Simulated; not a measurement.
## Sb_N-Si_Al (0) in a 72-atom cell of AlN (P6_3mc)

Wanted: the geometry of Sb_N-Si_Al at charge 0 in AlN (P6_3mc), and the states that it brings. We take a cell of 72 host atoms with 1 N and 1 Al taken out and 1 Sb and 1 Si put in.

Method: plane-wave PAW DFT, r2SCAN; relaxation and single points of a defect supercell.

## (1) The starting structure

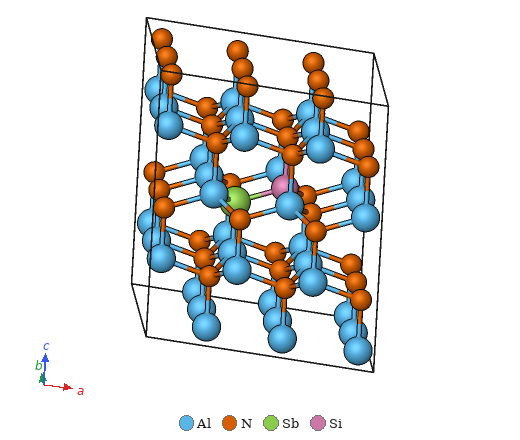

Start, viewed slightly off an axis; aluminium blue, nitrogen orange, antimony green, silicon pink.

The cell holds 72 atoms: 35 Al, 35 N, 1 Sb and 1 Si. Cell: a = 9.320 Å, b = 9.320 Å, c = 9.956 Å, α = 90.0°, β = 90.0°, γ = 120.0°. It derives from AlN (space group P6_3mc). Nearest the centre at fractional (0.667, 0.500, 0.470): Sb35 at 0.94 Å, Si58 at 0.94 Å, Al33 at 2.37 Å, N64 at 2.37 Å, Al26 at 2.39 Å, N67 at 2.39 Å, N59 at 2.39 Å, Al34 at 2.39 Å.

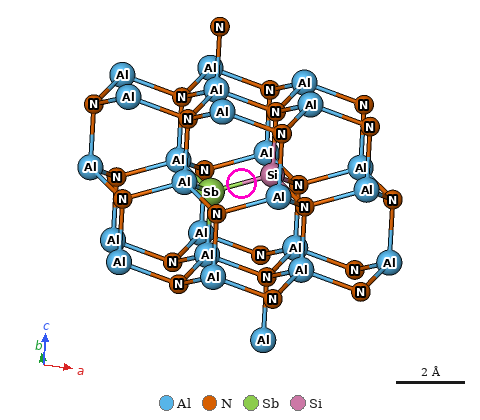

The atoms within 5 Å of the centre. A ring marks the centre wherever it is empty.

Structure file:

```xyz
72
Lattice="9.3196 0.0000 0.0000 -4.6598 8.0710 0.0000 0.0000 0.0000 9.9565" Properties=species:S:1:pos:R:3 pbc="T T T"
Al    1.5533    0.8968    2.4852
Al    0.0000    1.7936    4.9743
N     1.5533    0.8968    4.3848
N     0.0000    1.7936    1.8957
Al    1.5533    0.8968    7.4634
Al    0.0000    1.7936    9.9525
N     1.5533    0.8968    9.3631
N     0.0000    1.7936    6.8739
Al    0.0000    3.5871    2.4852
Al   -1.5533    4.4839    4.9743
N     0.0000    3.5871    4.3848
N    -1.5533    4.4839    1.8957
Al    0.0000    3.5871    7.4634
Al   -1.5533    4.4839    9.9525
N     0.0000    3.5871    9.3631
N    -1.5533    4.4839    6.8739
Al   -1.5533    6.2774    2.4852
Al   -3.1065    7.1742    4.9743
N    -1.5533    6.2774    4.3848
N    -3.1065    7.1742    1.8957
Al   -1.5533    6.2774    7.4634
Al   -3.1065    7.1742    9.9525
N    -1.5533    6.2774    9.3631
N    -3.1065    7.1742    6.8739
Al    4.6598    0.8968    2.4852
Al    3.1065    1.7936    4.9743
N     4.6598    0.8968    4.3848
N     3.1065    1.7936    1.8957
Al    4.6598    0.8968    7.4634
Al    3.1065    1.7936    9.9525
N     4.6598    0.8968    9.3631
N     3.1065    1.7936    6.8739
Al    3.1065    3.5871    2.4852
Al    1.5533    4.4839    4.9743
Sb    3.1065    3.5871    4.3848
N     1.5533    4.4839    1.8957
Al    3.1065    3.5871    7.4634
Al    1.5533    4.4839    9.9525
N     3.1065    3.5871    9.3631
N     1.5533    4.4839    6.8739
Al    1.5533    6.2774    2.4852
Al    0.0000    7.1742    4.9743
N     1.5533    6.2774    4.3848
N     0.0000    7.1742    1.8957
Al    1.5533    6.2774    7.4634
Al    0.0000    7.1742    9.9525
N     1.5533    6.2774    9.3631
N     0.0000    7.1742    6.8739
Al    7.7663    0.8968    2.4852
Al    6.2130    1.7936    4.9743
N     7.7663    0.8968    4.3848
N     6.2130    1.7936    1.8957
Al    7.7663    0.8968    7.4634
Al    6.2130    1.7936    9.9525
N     7.7663    0.8968    9.3631
N     6.2130    1.7936    6.8739
Al    6.2130    3.5871    2.4852
Si    4.6598    4.4839    4.9743
N     6.2130    3.5871    4.3848
N     4.6598    4.4839    1.8957
Al    6.2130    3.5871    7.4634
Al    4.6598    4.4839    9.9525
N     6.2130    3.5871    9.3631
N     4.6598    4.4839    6.8739
Al    4.6598    6.2774    2.4852
Al    3.1065    7.1742    4.9743
N     4.6598    6.2774    4.3848
N     3.1065    7.1742    1.8957
Al    4.6598    6.2774    7.4634
Al    3.1065    7.1742    9.9525
N     4.6598    6.2774    9.3631
N     3.1065    7.1742    6.8739
```

Known beforehand: the electronic dielectric constant, (4.49, 4.49, 4.72), and the static one, (8.15, 8.15, 9.65), computed on the host (DFPT, PBEsol, on the r2SCAN cell), and a cell off the functional's own equilibrium shifts the ionic part.

The cell's shortest repeat is 9.3 Å.

Spin is on, and the cell's moment is fixed at 1 μB.

## (2) Geometry, r2SCAN

Random displacements of about 0.05 Å break the site symmetry at the start, so that the relaxation can reach a distorted minimum if there is one. Forces are taken at one point at (¼, ¼, ¼). The electron count is odd, so at least one spin is unpaired; this run locks the moment at 1 μB.

The input, q0_M1.relax/input.yaml:

```yaml
crystal:
  lattice:
    - [3.10652185, 3.0e-08, 0.0]
    - [-1.55326095, 2.69032682, 0.0]
    - [0.0, 0.0, 4.97823886]
  atoms:
    - { symbol: Al, position: [0.66666667, 0.33333333, 0.49920333] }
    - { symbol: Al, position: [0.33333333, 0.66666667, 0.99920333] }
    - { symbol: "N", position: [0.66666667, 0.33333333, 0.88079667] }
    - { symbol: "N", position: [0.33333333, 0.66666667, 0.38079667] }
  supercell: [3, 3, 2]
  defects:
    - { substitution: { at: 34, symbol: Sb } }
    - { substitution: { at: 57, symbol: Si } }
basis:
  ecutwfc: 500
  xc_grid: 2
hamiltonian:
  xc: r2scan
  pseudopotentials: { kind: paw, paw: { folder: soft_1 } }
kpoints:
  mp_grid: { grid: [1, 1, 1], shift: [0.25, 0.25, 0.25] }
magnetization:
  spin_polarized: true
  initial_magnetization: 1
  spin_locking: { lock_magnetization: hard }
scf:
  occupations: { method: fixed }
  max_iter: 80
output:
  forces: true
  charged_corrections:
    epsilon: [4.49, 4.49, 4.72]
    static_epsilon: [8.15, 8.15, 9.65]
    defect_position: [0.666667, 0.5, 0.47]
relax:
  f_tol: 0.02
  max_steps: 80
  random_displacement: { amplitude: 0.05, seed: 5267 }
checkpoint:
  write: "../q0_M1.relax.run"
  compress: false
  write_wavefunctions: true
  write_every: 100000
```

Run with:

```
dft run input.yaml --threads 4 --pin off --max-ram 7536MiB --backend cpu --events-out ev --progress --plain --runs-dir out
```

Numbers of over 12 decimals in the logs are rounded to 6 here.

The log of the run:

```text
[... repeated set-up lines and file paths are left out, and long positions are rounded to six places ...]
Warning: This run holds its total moment fixed (magnetization.spin_locking.lock_magnetization: hard) and mixes its density by anderson or broyden (scf.mixing.algorithm, typed or taken by auto). [...]
Engine: dft, aarch64-unknown-linux-gnu
Pseudopotentials: kind: paw
Pseudopotential: Al, paw, valence charge 3, recommended cutoff 500 eV (meta_gga), soft_1/Al.paw
Pseudopotential: N, paw, valence charge 5, recommended cutoff 500 eV (meta_gga), soft_1/N.paw
Pseudopotential: Sb, paw, valence charge 15, recommended cutoff 500 eV (meta_gga), soft_1/Sb.paw
Pseudopotential: Si, paw, valence charge 4, recommended cutoff 500 eV (meta_gga), soft_1/Si.paw
Functional definition: r2SCAN
  parameter k0 = 0.174
  parameter k1 = 0.065
  parameter a1 = 4.9479
  exchange = r2scan_x(k0 = k0, k1 = k1, a1 = a1)
  correlation = r2scan_c
Crystal: 72 atoms, lattice volume = 748.907 Å³
Basis set: ecut = 500 eV, 18913 PW (Γ), exchange–correlation on 144×144×150 points (8 copies of the dense FFT grid, shifted against one another)
Bands: 222, of which v1, the nominal top of the filled ones, is band 150 counted from 1 (149 counted from 0)
Symmetry: 1 space group operations
k-points: 1
Non-local potential: Al, projectors of the file, l = 0: 2, l = 1: 2, l = 2: 1
Non-local potential: N, projectors of the file, l = 0: 2, l = 1: 2, l = 2: 1
Non-local potential: Sb, projectors of the file, l = 0: 2, l = 1: 2, l = 2: 2, l = 3: 1
Non-local potential: Si, projectors of the file, l = 0: 2, l = 1: 2, l = 2: 1
PAW form: soft (Blöchl's): semilocal exchange-correlation on the pseudo side does not see the compensation charge
PAW frozen core: Al, regenerated for the run's functional (the file was generated under x = pbe(κ = 0.804, μ = 0.219515), c = pbe(β = 0.066725))
PAW frozen core: N, regenerated for the run's functional (the file was generated under x = pbe(κ = 0.804, μ = 0.219515), c = pbe(β = 0.066725))
PAW frozen core: Sb, regenerated for the run's functional (the file was generated under x = pbe(κ = 0.804, μ = 0.219515), c = pbe(β = 0.066725))
PAW frozen core: Si, regenerated for the run's functional (the file was generated under x = pbe(κ = 0.804, μ = 0.219515), c = pbe(β = 0.066725))
PAW one-centre angular grid: Al, 302 points (default); XC on 160 Gauss nodes
PAW one-centre angular grid: N, 302 points (default); XC on 160 Gauss nodes
PAW one-centre angular grid: Sb, 590 points (default); XC on 160 Gauss nodes
PAW one-centre angular grid: Si, 302 points (default); XC on 160 Gauss nodes
Initial density: superposition of atomic densities (chi_scale 0.1, normalization cell, long waves kept (reshape's long-wave potential 0.33 eV rms))
Starting moments: Σ|m| = 1 μB on 72 of 72 sites
Initial wavefunctions: pseudopotential atomic-orbital guess
Functional: x = r2scan, c = r2scan; τ floored in thin density (d = 2e-4 eV/Å³)
SCF iter   1: F=—  HF=-39645.272660 eV  |F-HF|=—  |Δ(HF+E_count)|=         —  Δρ=6.60e-2 (↑6.54e-2 ↓6.60e-2)  dr2=1.61e2  dr2_τ=4.66e0  dr2_m=4.43e-2  M=1.000 μB ∫|m|=1.005 μB  β_m=1.20  ethr=3.10e-3  ⟨swp⟩=5.0  Hψ=1510  notcnv=0  defer=140
preconditioner: auto → Resta (q_TF=auto, 2.341 Å⁻¹)  ε∞=3.3  [insulator: Δε(μ)=0.229 eV  Ē_g=15.146 eV  n_scr=162 (ndim 8)  ℏωp=23.1 eV  f_vac=0.000  ε∞_Penn≈3.3]
spin=Collinear: Resta preconditioning applied to the charge; magnetization (m = ρ↑ − ρ↓) channel mixes plain (no charge-response kernel on spin).
SCF iter   2: F=—  HF=-39614.444911 eV  |F-HF|=—  |Δ(HF+E_count)|=    3.08e1  Δρ=3.45e-2 (↑3.45e-2 ↓3.45e-2)  dr2=4.52e1  dr2_τ=3.57e-1  dr2_m=2.14e-3  M=1.000 μB ∫|m|=1.124 μB  β_m=1.20  ethr=3.10e-3  ⟨swp⟩=3.0  Hψ=764  notcnv=0  defer=140  κ⁻¹=1.0e0(r=1)
SCF iter   3: F=—  HF=-39609.960396 eV  |F-HF|=—  |Δ(HF+E_count)|=    4.48e0  Δρ=1.75e-2 (↑1.75e-2 ↓1.75e-2)  dr2=6.30e0  dr2_τ=5.80e-2  dr2_m=1.10e-3  M=1.000 μB ∫|m|=1.216 μB  β_m=1.20  ethr=3.10e-3  ⟨swp⟩=3.0  Hψ=694  notcnv=0  defer=140  κ⁻¹=6.3e-2(r=2)
SCF iter   4: F=—  HF=-39610.455502 eV  |F-HF|=—  |Δ(HF+E_count)|=   4.95e-1  Δρ=1.14e-2 (↑1.13e-2 ↓1.14e-2)  dr2=2.04e0  dr2_τ=2.78e-2  dr2_m=4.82e-4  M=1.000 μB ∫|m|=1.182 μB  β_m=1.20  ethr=2.11e-3  ⟨swp⟩=3.0  Hψ=397  notcnv=0  defer=139  κ⁻¹=7.7e-3(r=3)
SCF iter   5: F=—  HF=-39610.582056 eV  |F-HF|=—  |Δ(HF+E_count)|=   1.27e-1  Δρ=1.52e-3 (↑1.52e-3 ↓1.52e-3)  dr2=7.68e-2  dr2_τ=7.96e-4  dr2_m=3.77e-4  M=1.000 μB ∫|m|=1.148 μB  β_m=1.20  ethr=6.84e-4  ⟨swp⟩=3.0  Hψ=511  notcnv=0  defer=141  κ⁻¹=1.1e-4(r=4)
SCF iter   6: F=—  HF=-39610.582447 eV  |F-HF|=—  |Δ(HF+E_count)|=   3.91e-4  Δρ=7.53e-4 (↑7.53e-4 ↓6.90e-4)  dr2=1.27e-2  dr2_τ=1.71e-4  dr2_m=2.73e-4  M=1.000 μB ∫|m|=1.153 μB  β_m=1.20  ethr=2.57e-5  ⟨swp⟩=3.5  Hψ=615  notcnv=0  defer=141  κ⁻¹=8.0e-5(r=5)
SCF iter   7: F=—  HF=-39610.586101 eV  |F-HF|=—  |Δ(HF+E_count)|=   3.65e-3  Δρ=3.31e-4 (↑3.31e-4 ↓3.19e-4)  dr2=2.02e-3  dr2_τ=2.40e-5  dr2_m=3.87e-5  M=1.000 μB ∫|m|=1.152 μB  β_m=1.20  ethr=4.25e-6  ⟨swp⟩=3.0  Hψ=538  notcnv=0  defer=141  κ⁻¹=1.2e-5(r=6)
SCF iter   8: F=—  HF=-39610.585910 eV  |F-HF|=—  |Δ(HF+E_count)|=   1.90e-4  Δρ=2.17e-4 (↑2.16e-4 ↓2.17e-4)  dr2=8.22e-4  dr2_τ=1.12e-5  dr2_m=7.10e-6  M=1.000 μB ∫|m|=1.148 μB  β_m=1.20  ethr=6.75e-7  ⟨swp⟩=2.0  Hψ=742  notcnv=0  defer=141  κ⁻¹=4.5e-6(r=7)
SCF iter   9: F=—  HF=-39610.586117 eV  |F-HF|=—  |Δ(HF+E_count)|=   2.07e-4  Δρ=6.86e-5 (↑6.19e-5 ↓6.86e-5)  dr2=1.10e-4  dr2_τ=1.04e-6  dr2_m=2.91e-6  M=1.000 μB ∫|m|=1.147 μB  β_m=1.20  ethr=2.75e-7  ⟨swp⟩=2.0  Hψ=611  notcnv=0  defer=141  κ⁻¹=7.3e-7(r=8)
SCF iter  10: F=—  HF=-39610.586144 eV  |F-HF|=—  |Δ(HF+E_count)|=   2.69e-5  Δρ=2.95e-5 (↑2.95e-5 ↓2.89e-5)  dr2=2.81e-5  dr2_τ=1.90e-7  dr2_m=1.86e-7  M=1.000 μB ∫|m|=1.147 μB  β_m=1.20  ethr=3.69e-8  ⟨swp⟩=2.5  Hψ=600  notcnv=0  defer=141  κ⁻¹=4.8e-7(r=8)
SCF iter  11: F=—  HF=-39610.586141 eV  |F-HF|=—  |Δ(HF+E_count)|=   2.51e-6  Δρ=1.40e-5 (↑1.14e-5 ↓1.40e-5)  dr2=3.26e-6  dr2_τ=5.32e-8  dr2_m=1.98e-7  M=1.000 μB ∫|m|=1.147 μB  β_m=1.20  ethr=3.34e-9  ⟨swp⟩=4.5  Hψ=1340  notcnv=0  κ⁻¹=1.2e-6(r=8)
SCF iter  12: F=—  HF=-39610.586143 eV  |F-HF|=—  |Δ(HF+E_count)|=   1.60e-6  Δρ=7.60e-6 (↑7.60e-6 ↓6.46e-6)  dr2=9.26e-7  dr2_τ=1.62e-8  dr2_m=4.70e-8  M=1.000 μB ∫|m|=1.147 μB  β_m=1.20  ethr=1.09e-9  ⟨swp⟩=4.0  Hψ=1334  notcnv=0  κ⁻¹=2.2e-7(r=8)
SCF iter  13: F=-39610.586143 eV  HF=-39610.586143 eV  |F-HF|=1.79e-7  |Δ(HF+E_count)|=   2.15e-7  Δρ=5.41e-6 (↑5.41e-6 ↓4.73e-6)  dr2=5.69e-7  dr2_τ=8.08e-9  dr2_m=8.72e-9  M=1.000 μB ∫|m|=1.147 μB  ethr=3.10e-10  ⟨swp⟩=4.0  Hψ=1042  notcnv=0
[...]
relax step   6: F+E_penalty+E_count = -39627.62153465 eV  Δ(F+E_penalty+E_count) = -1.889e-2 eV  max|allowed force component| = 7.914e-2 eV/Å  Δτ_max = 0.0206 Å  (6 SCF iters, dr2 threshold 1.25e-5 eV, accepted)
relax step   7: F+E_penalty+E_count = -39627.62275308 eV  Δ(F+E_penalty+E_count) = -1.218e-3 eV  max|allowed force component| = 2.630e-2 eV/Å  Δτ_max = 0.0039 Å  (8 SCF iters, accepted)
relax step   8: F+E_penalty+E_count = -39627.62276414 eV  Δ(F+E_penalty+E_count) = -1.106e-5 eV  max|allowed force component| = 2.578e-2 eV/Å  Δτ_max = 0.0050 Å  (7 SCF iters, accepted)
SCF iter   1: F=—  HF=-39627.623495 eV  |F-HF|=—  |Δ(HF+E_count)|=         —  Δρ=7.01e-5 (↑7.01e-5 ↓7.01e-5)  dr2=1.54e-4  dr2_τ=1.25e-4  dr2_m=3.79e-7  M=1.000 μB ∫|m|=1.116 μB  β_m=1.20  ethr=4.37e-7  ⟨swp⟩=4.5  Hψ=858  notcnv=0  defer=141
SCF iter   2: F=—  HF=-39627.623496 eV  |F-HF|=—  |Δ(HF+E_count)|=   3.29e-7  Δρ=5.12e-5 (↑5.11e-5 ↓5.12e-5)  dr2=8.11e-5  dr2_τ=2.09e-7  dr2_m=5.20e-9  M=1.000 μB ∫|m|=1.116 μB  β_m=1.20  ethr=5.15e-8  ⟨swp⟩=2.0  Hψ=679  notcnv=0  defer=135  κ⁻¹=1.0e0(r=1)
SCF iter   3: F=—  HF=-39627.622981 eV  |F-HF|=—  |Δ(HF+E_count)|=   5.15e-4  Δρ=2.34e-5 (↑2.34e-5 ↓2.34e-5)  dr2=1.55e-5  dr2_τ=8.07e-8  dr2_m=6.80e-9  M=1.000 μB ∫|m|=1.116 μB  β_m=1.20  ethr=2.71e-8  ⟨swp⟩=2.0  Hψ=609  notcnv=0  defer=133  κ⁻¹=1.8e-1(r=2)
SCF iter   4: F=—  HF=-39627.622979 eV  |F-HF|=—  |Δ(HF+E_count)|=   1.70e-6  Δρ=9.85e-6 (↑9.85e-6 ↓9.82e-6)  dr2=1.79e-6  dr2_τ=1.59e-8  dr2_m=8.71e-10  M=1.000 μB ∫|m|=1.116 μB  β_m=1.20  ethr=5.18e-9  ⟨swp⟩=2.0  Hψ=610  notcnv=0  defer=133  κ⁻¹=4.1e-3(r=3)
SCF iter   5: F=—  HF=-39627.622980 eV  |F-HF|=—  |Δ(HF+E_count)|=   2.14e-7  Δρ=4.21e-6 (↑4.21e-6 ↓4.21e-6)  dr2=2.94e-7  dr2_τ=2.60e-9  dr2_m=1.03e-9  M=1.000 μB ∫|m|=1.116 μB  β_m=1.20  ethr=5.99e-10  ⟨swp⟩=2.0  Hψ=529  notcnv=0  defer=133  κ⁻¹=3.6e-4(r=4)
SCF iter   6: F=—  HF=-39627.622980 eV  |F-HF|=—  |Δ(HF+E_count)|=   4.03e-8  Δρ=1.42e-6 (↑1.41e-6 ↓1.42e-6)  dr2=3.62e-8  dr2_τ=4.06e-10  dr2_m=1.17e-9  M=1.000 μB ∫|m|=1.116 μB  β_m=1.20  ethr=3.34e-11  ⟨swp⟩=4.0  Hψ=1268  notcnv=0  κ⁻¹=1.9e-4(r=5)
SCF iter   7: F=-39627.622980 eV  HF=-39627.622980 eV  |F-HF|=4.68e-9  |Δ(HF+E_count)|=   2.04e-8  Δρ=5.61e-7 (↑5.56e-7 ↓5.61e-7)  dr2=6.17e-9  dr2_τ=5.52e-11  dr2_m=3.60e-11  M=1.000 μB ∫|m|=1.116 μB  ethr=1.21e-11  ⟨swp⟩=3.0  Hψ=1050  notcnv=0
SCF 9 converged in 7 iterations: F = -39627.622980 eV  dr2 = 6.17e-9
relax step   9: F+E_penalty+E_count = -39627.62297963 eV  Δ(F+E_penalty+E_count) = -2.155e-4 eV  max|allowed force component| = 3.954e-3 eV/Å  Δτ_max = 0.0021 Å  (7 SCF iters, accepted)
NSCF: frozen V_eff on 1 k-points
the band table was solved once a step of the walk had ended and its energy, with any forces and stress, was formed, with the checks that follow a solve (2414 applications of the Hamiltonian). They found nothing against the state; [...]
iter 1 solved again at ethr=2.07e-12 eV; its pass at ethr=3.10e-3 eV (dr2=6.19e-9 eV) is discarded
SCF iter   1: F=—  HF=-39627.622980 eV  |F-HF|=—  |Δ(HF+E_count)|=         —  Δρ=5.61e-7 (↑5.56e-7 ↓5.61e-7)  dr2=6.17e-9  dr2_τ=5.51e-11  dr2_m=3.59e-11  M=1.000 μB ∫|m|=1.116 μB  β_m=1.20  ethr=2.07e-12  ⟨swp⟩=2.0  Hψ=1527  notcnv=0
SCF iter   2: F=-39627.622980 eV  HF=-39627.622980 eV  |F-HF|=2.84e-9  |Δ(HF+E_count)|=   2.94e-9  Δρ=4.18e-7 (↑4.17e-7 ↓4.18e-7)  dr2=3.31e-9  dr2_τ=2.90e-11  dr2_m=1.59e-12  M=1.000 μB ∫|m|=1.116 μB  ethr=2.06e-12  ⟨swp⟩=3.0  Hψ=757  notcnv=0
SCF 10 converged in 2 iterations: F = -39627.622980 eV  dr2 = 3.31e-9
NSCF: frozen V_eff on 1 k-points
the band table was solved once a step of the walk had ended and its energy, with any forces and stress, was formed, with the checks that follow a solve (1592 applications of the Hamiltonian). They found nothing against the state; [...]
SCF converged after 2 iterations
Stability not checked: this state was not tested for a lower state beside it, because the mixer in use, unlike msr1, does not test its closes by its own steps (another_mixer; see scf.mixing.algorithm and scf.lower_state_search)
Magnetization: 1.0000 μB (150.0000 up, 149.0000 down)
Absolute magnetization: 1.1210 μB (∫|ρ↑−ρ↓|, with the PAW one-centre terms)
Spin contamination: 0.0037 ħ² per cell (⟨S²⟩ above its minimum at these occupations)
Per-site moments (μB) at R_I (Å): [(3.8245562911280384e-5, 0.779121), (6.690421107108849e-5, 0.780652), (0.000536148, 0.765544), [... 69 left out ...]
Free energy (F): -39627.622980 eV
Harris-Foulkes:  -39627.622980 eV  (|F-HF|=2.84e-9)
Internal energy: -39627.622980 eV  (E = F + TS)
E sigma→0 (E₀):  -39627.622980 eV
Fermi energy:    10.478564 (↑ 10.478564, ↓ 8.870244) eV
--- Per-component energies (eV) ---
  E_band       = 348.701507
  E_kinetic    = 5769.919819
  E_local      = -9076.195634  (includes V_loc(G=0)·N_el)
  E_nonlocal   = 1948.288695
  E_hartree    = 3507.526731
  E_xc         = -3528.146860
  E_vxc        = -4292.268406  (∫ρ·V_xc dr)
  E_paw        = -26267.686620  (= ΣΔE_a)
  E_vpaw       = -1244.622606  (= ΣTr[D̂ρ^β])
  E_aug_tail   = 0.000341  (compensation charges beyond the density's cutoff)
  E_vtau       = 228.525863  (kinetic-family band-sum trace: ∫τ·v_τ [+ j·A + Jᵃ·Aᵃ] dr)
  E_ewald      = -11978.620523
  E_core_change = -2.708928  (= ΣΔE_core)
  E_smearing   = -0.000000  (= −TS)
  E_closure    = 0.000000  (closes the sum)
  Σ components = -39627.622980   (vs F -39627.622980, Δ=0.00e0)
--- Forces (eV/Å), atoms counted from 1 ---
  atom   1  Al     0.00060243     0.00031301     0.00022267
  atom   2  Al     0.00015682    -0.00099900    -0.00076511
  [... 23 atoms left out ...]
  atom  26  Al    -0.00068094     0.00017468    -0.00052235
  [... 6 atoms left out ...]
  atom  33  Al     0.00020906    -0.00068712    -0.00096886
  atom  34  Al     0.00021685    -0.00143297     0.00032783
  atom  35  Sb    -0.00100771    -0.00048448     0.00123248
  [... 1 atom left out ...]
  atom  37  Al    -0.00239227    -0.00177399     0.00247061
  [... 20 atoms left out ...]
  atom  58  Si    -0.00082547    -0.00233208     0.00206875
  atom  59  N     -0.00025488     0.00089454     0.00003118
  atom  60  N      0.00018136    -0.00025729    -0.00281925
  [... 3 atoms left out ...]
  atom  64  N      0.00215750     0.00166420    -0.00427331
  [... 2 atoms left out ...]
  atom  67  N      0.00107648     0.00219793     0.00016530
  [... 5 atoms left out ...]
  max |Σ_I F_I| component: 2.28e-2 eV/Å
--- Band table (eV) ---
  k-point 0 ↑: bands = ["-18.5056", "-18.4864", "-18.4790", "-18.4191", [... 214 left out ...] "18.2516", "18.3890", "18.4986", "18.6329"]
  k-point 0 ↓: bands = ["-18.5053", "-18.4865", "-18.4786", "-18.4192", [... 214 left out ...] "18.2734", "18.4187", "18.5183", "18.6458"]
--- Relaxed structure (9 steps of the walk, 9 accepted, 0 SCFs on fresh bases) ---
  F+E_penalty+E_count = -39627.62297963 eV   max|allowed force component| = 3.954e-3 eV/Å
  atoms:
    - { symbol: Al, position: [0.222393, 0.110009, 0.250700] }
    - { symbol: Al, position: [0.110952, 0.222420, 0.499723] }
    [... 23 atoms left out ...]
    - { symbol: Al, position: [0.420449, 0.178060, 0.516858] }
    [... 6 atoms left out ...]
    - { symbol: Al, position: [0.554590, 0.444036, 0.193425] }
    - { symbol: Al, position: [0.421030, 0.576453, 0.516877] }
    - { symbol: Sb, position: [0.569581, 0.451683, 0.435024] }
    [... 1 atom left out ...]
    - { symbol: Al, position: [0.552834, 0.443334, 0.743123] }
    [... 20 atoms left out ...]
    - { symbol: Si, position: [0.842076, 0.587935, 0.519212] }
    - { symbol: N, position: [0.891784, 0.443092, 0.437509] }
    - { symbol: N, position: [0.786675, 0.559988, 0.174403] }
    [... 3 atoms left out ...]
    - { symbol: N, position: [0.785551, 0.559634, 0.698768] }
    [... 2 atoms left out ...]
    - { symbol: N, position: [0.891535, 0.782639, 0.437754] }
    [... 5 atoms left out ...]
```

Elapsed: 5.5 min, on 4 threads of Arm Neoverse V1, shared host; peak memory 2.8 GiB.

(Part 1 of 2 ends here.)

[Logs are printed without paths, hosts, clocks, repeated set-up lines and the standing remarks that a program may print on its own settings, such as how far it seeks lower states.]

[Hosts, paths, dates, database ids (printed as entryN), source tags and the programs' standing remarks are cut or masked in the printed files.]

[A defect's name tells the site on which it was built; relaxed atoms can leave that site.]

[For some hosts the program warned that the k-mesh of the response run may be too coarse for force constants and the static dielectric constant; such warnings are not shown here.]
